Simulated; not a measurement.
# Run report: Al$_{2}$Ga$_{2}$HCN$_{4}$, geometry relaxation (part 1 of 5)

System: Al$_{2}$Ga$_{2}$HCN$_{4}$ (slab, 10 atoms in the cell).
Method: DFT r2SCAN, scalar-relativistic, plane waves, PAW, spin-polarised.

The structure derives from a Materials Project entry. The input holds or restrains some coordinates. Forces given for the steps count only the free coordinates. It belongs to a series of runs on one base structure; here: CH put at a top N site.

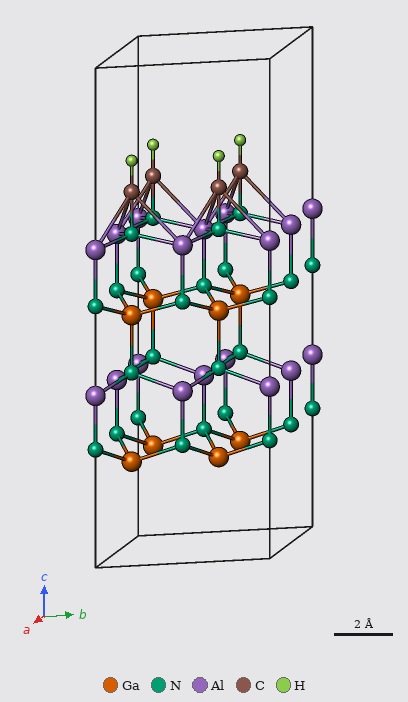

The input geometry (ball-and-stick view of the 2 × 2 repeat of the cell, with the vacuum cut short, seen slightly off an axis). An atom can appear more than once, as a periodic image.

### The input
```yaml
crystal:
  lattice:
    - [3.1433640905, 0.0, 0.0]
    - [-1.5716820452, 2.7222331557, 0.0]
    - [0.0, 0.0, 28.324781363]
  atoms:
    - { symbol: Ga, position: [0.6666666667, 0.3333333333, 0.3000905776] }
    - { symbol: "N", position: [0.0, 0.0, 0.3235162614] }
    - { symbol: Al, position: [0.0, 0.0, 0.3903567276] }
    - { symbol: "N", position: [0.6666666667, 0.3333333333, 0.4106556412] }
    - { symbol: Ga, position: [0.6666666667, 0.3333333333, 0.4821654282] }
    - { symbol: "N", position: [0.0, 0.0, 0.5016913886] }
    - { symbol: Al, position: [0.0, 0.0, 0.5718191084] }
    - { symbol: "N", position: [0.6666666667, 0.3333333333, 0.583209328] }
    - { symbol: C, position: [0.6666666667, 0.3333333333, 0.6354603932], spin: 1.0 }
    - { symbol: H, position: [0.6666666667, 0.3333333333, 0.6742956445] }
basis:
  ecutwfc: 500
kpoints:
  mp_grid: { grid: [9, 9, 1] }
hamiltonian:
  xc: r2scan
scf:
  occupations: { method: gaussian, width: 0.05 }
output:
  forces: true
  eigenvalues: true
  populations: true
  write_density: true
  write_potential: true
  elf: true
  volumetric_format: npy
magnetization:
  spin_polarized: true
relax:
  adjacent_minimum: "off"
  f_tol: 0.03
  max_steps: 70
  constraints: [{ sites: [0, 1, 2, 3] }]
efield:
  axis: 3
  dipole_correction: true
  ramp_width: 0.04
```

Hardware: 2 threads of AMD EPYC (Zen 3), 189 GiB of memory available, shared host.

Run as:
```bash
dft run input.yaml --threads 2 --pin off --max-ram 5120MiB --backend cpu --events-out ev --progress --plain --runs-dir out
```

### Log
```
Engine: dft, x86_64-unknown-linux-gnu
Pseudopotentials: kind: paw
Pseudopotential: Ga, paw, valence charge 13, recommended cutoff 500 eV (meta_gga), Ga.paw
Pseudopotential: N, paw, valence charge 5, recommended cutoff 500 eV (meta_gga), N.paw
Pseudopotential: Al, paw, valence charge 3, recommended cutoff 500 eV (meta_gga), Al.paw
Pseudopotential: C, paw, valence charge 4, recommended cutoff 500 eV (meta_gga), C.paw
Pseudopotential: H, paw, valence charge 1, recommended cutoff 500 eV (meta_gga), H.paw
Functional definition: r2SCAN
  parameter k0 = 0.174
  parameter k1 = 0.065
  parameter a1 = 4.9479
  exchange = r2scan_x(k0 = k0, k1 = k1, a1 = a1)
  correlation = r2scan_c
Crystal: 10 atoms, lattice volume = 242.374 Å³
Basis set: ecut = 500 eV, 6115 PW (Γ), exchange–correlation on 96×96×864 points (64 copies of the dense FFT grid, shifted against one another)
Bands: 39, of which v1, the nominal top of the filled ones, is band 29 counted from 1 (28 counted from 0)
Symmetry: 6 space group operations
k-points: 12 of 81 (time reversal used)
Non-local potential: Ga, projectors of the file, l = 0: 2, l = 1: 2, l = 2: 3, l = 3: 1
Non-local potential: N, projectors of the file, l = 0: 2, l = 1: 2, l = 2: 1
Non-local potential: Al, projectors of the file, l = 0: 2, l = 1: 2, l = 2: 1
Non-local potential: C, projectors of the file, l = 0: 2, l = 1: 2, l = 2: 1
Non-local potential: H, projectors of the file, l = 0: 2, l = 1: 1
PAW form: soft (Blöchl's): semilocal exchange-correlation on the pseudo side does not see the compensation charge
PAW frozen core: Ga, regenerated for the run's functional (the file was generated under x = pbe(κ = 0.804, μ = 0.2195149727645171), c = pbe(β = 0.06672455060314922))
PAW frozen core: N, regenerated for the run's functional (the file was generated under x = pbe(κ = 0.804, μ = 0.2195149727645171), c = pbe(β = 0.06672455060314922))
PAW frozen core: Al, regenerated for the run's functional (the file was generated under x = pbe(κ = 0.804, μ = 0.2195149727645171), c = pbe(β = 0.06672455060314922))
PAW frozen core: C, regenerated for the run's functional (the file was generated under x = pbe(κ = 0.804, μ = 0.2195149727645171), c = pbe(β = 0.06672455060314922))
PAW one-centre angular grid: Ga, 590 points (default); XC on 160 Gauss nodes
PAW one-centre angular grid: N, 302 points (default); XC on 160 Gauss nodes
PAW one-centre angular grid: Al, 302 points (default); XC on 160 Gauss nodes
PAW one-centre angular grid: C, 302 points (default); XC on 239 of its mesh's 2573 points in the sphere
PAW one-centre angular grid: H, 302 points (default); XC on 160 Gauss nodes
Initial density: superposition of atomic densities (neutral atoms: chi_scale 0, normalization atom)
Starting moments: Σ|m| = 1 μB on 1 of 10 sites
Initial wavefunctions: pseudopotential atomic-orbital guess
Functional: x = r2scan, c = r2scan; τ floored in thin density (d = 2e-4 eV/Å³)
```

The r2SCAN relaxation behind this (10 atoms in its input) took 22 min of wall time on 2 threads of AMD EPYC (Zen 3). The machine was shared with other jobs. The program was a development build.
